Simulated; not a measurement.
# Simulated emission lines of GaS bilayer

GaS bilayer, with a = 3.585 Å in the plane. Computed with PBEsol (a plane-wave cutoff of 420 eV and 12 × 12 × 1 k-points). Each emission line was made from the density of states around the emitting atom, broadened by 0.8 eV (Gaussian, full width), by the core hole's lifetime and by 0.08 eV more for each eV of depth, for the lifetime of the hole that is left in the band, without transition matrix elements; energies count from the valence-band top, not from the core level.

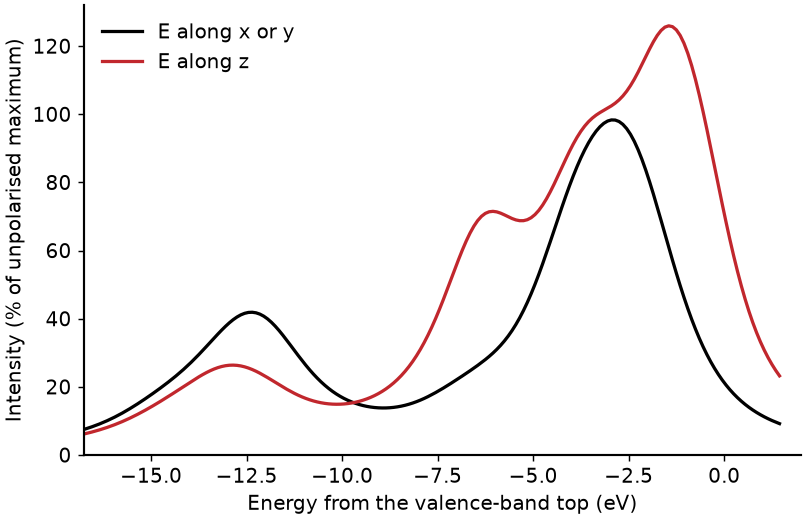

Peaks of over 60 % of a curve's maximum lie at −3.0 eV with E along x or y; −1.5 eV with E along z. The Ga K-beta valence line shows p states of Ga, and light polarised along an axis picks the p orbitals that point along it. The difference between the curves is the anisotropy of these orbitals in the crystal.

Run time: 11 s on 4 threads of Arm Neoverse V2, shared host (SCF, states at listed k-points and DOS, PBEsol, GaS, 8 atoms, k-mesh 12×12×1, cutoff 420 eV).
